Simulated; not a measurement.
# KF: the best doping with holes

Carobbiite (KF) (space group Fm3̄m, No. 225); a = 5.344 Å, at 300 K. Bands from Quantum ESPRESSO (PBEsol and spin–orbit coupling, 16 × 16 × 16 k-points) were interpolated to a fine mesh. The curves assume rigid bands and one relaxation time τ for all carriers.

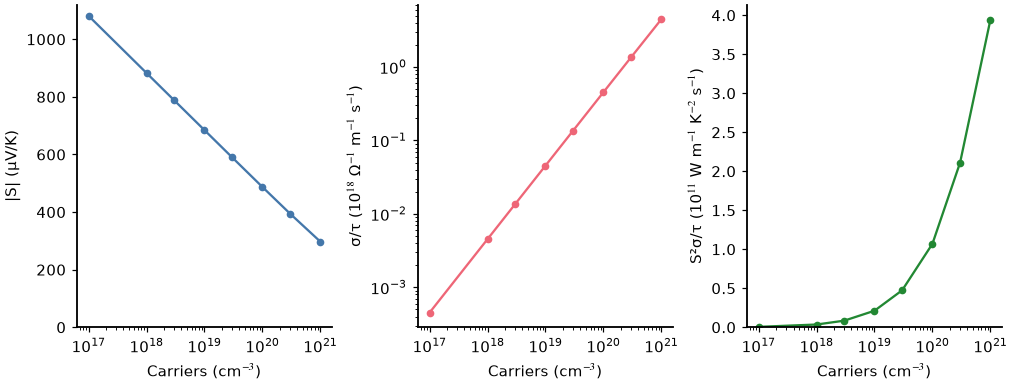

|S| falls with doping while the conductivity rises, so their combination S²σ has a best doping. Here S²σ/τ still rises at 10²¹ cm⁻³, the heaviest doping shown, where |S| is 297 µV/K. To turn this into a power factor one needs τ, which these bands don't give: with τ = 10 fs it would be 39 µW cm⁻¹ K⁻². A crystal with so wide a gap can hardly be doped like this; the curves show what its bands alone would give.

Unless a measurement is named, the values are calculated.

Measured cost of this study's runs, whether or not they are used above (KF, 2 atoms, cutoff 84 Ry), on shared hosts:

| program | run | level | k-mesh | dense mesh | hardware | runs | wall time |
| --- | --- | --- | --- | --- | --- | --- | --- |
| Quantum ESPRESSO's pw.x | SCF | PBEsol | 6×6×6 | – | 8 MPI ranks of Intel Xeon Platinum 8259CL at 2.50GHz (Skylake/Cascade Lake) | 7 | 3.2 to 11 s each |
| Quantum ESPRESSO's pw.x | SCF | PBEsol | 8×8×8 | – | 8 MPI ranks of Intel Xeon Platinum 8259CL at 2.50GHz (Skylake/Cascade Lake) | 1 | 5.8 s |
| Quantum ESPRESSO's pw.x | states at fixed density | PBEsol | 22×22×22 | 22×22×22 | 8 MPI ranks of Intel Xeon Platinum 8259CL at 2.50GHz (Skylake/Cascade Lake) | 1 | 35 s |
| Quantum ESPRESSO's pw.x | bands at fixed density | PBEsol | – | – | 8 MPI ranks of Intel Xeon Platinum 8259CL at 2.50GHz (Skylake/Cascade Lake) | 7 | 2.5 to 31 s each |
| Quantum ESPRESSO's ph.x | phonons by linear response | PBEsol | 8×8×8 | – | 8 MPI ranks of Intel Xeon Platinum 8259CL at 2.50GHz (Skylake/Cascade Lake) | 1 | 78 s |
| Quantum ESPRESSO's dynmat.x | zone-centre modes, IR and Raman | PBEsol | 8×8×8 | – | 1 thread of Intel Xeon Platinum 8259CL at 2.50GHz (Skylake/Cascade Lake) | 2 | 0.6 s each |
| Quantum ESPRESSO's pw.x | SCF | PBEsol, spin-orbit | 8×8×8 | – | 8 MPI ranks of Intel Xeon Platinum 8259CL at 2.50GHz (Skylake/Cascade Lake) | 1 | 17 s |
| Quantum ESPRESSO's pw.x | states at fixed density | PBEsol, spin-orbit | 16×16×16 | 16×16×16 | 8 MPI ranks of Intel Xeon Platinum 8259CL at 2.50GHz (Skylake/Cascade Lake) | 1 | 62 s |
| Quantum ESPRESSO's pw.x | bands at fixed density | PBEsol, spin-orbit | – | – | 8 MPI ranks of Intel Xeon Platinum 8259CL at 2.50GHz (Skylake/Cascade Lake) | 1 | 80 s |

Each time is that of one step. Some steps read the files of earlier runs, which need not all be listed here.

[This study's Quantum ESPRESSO runs used version 7.5.]
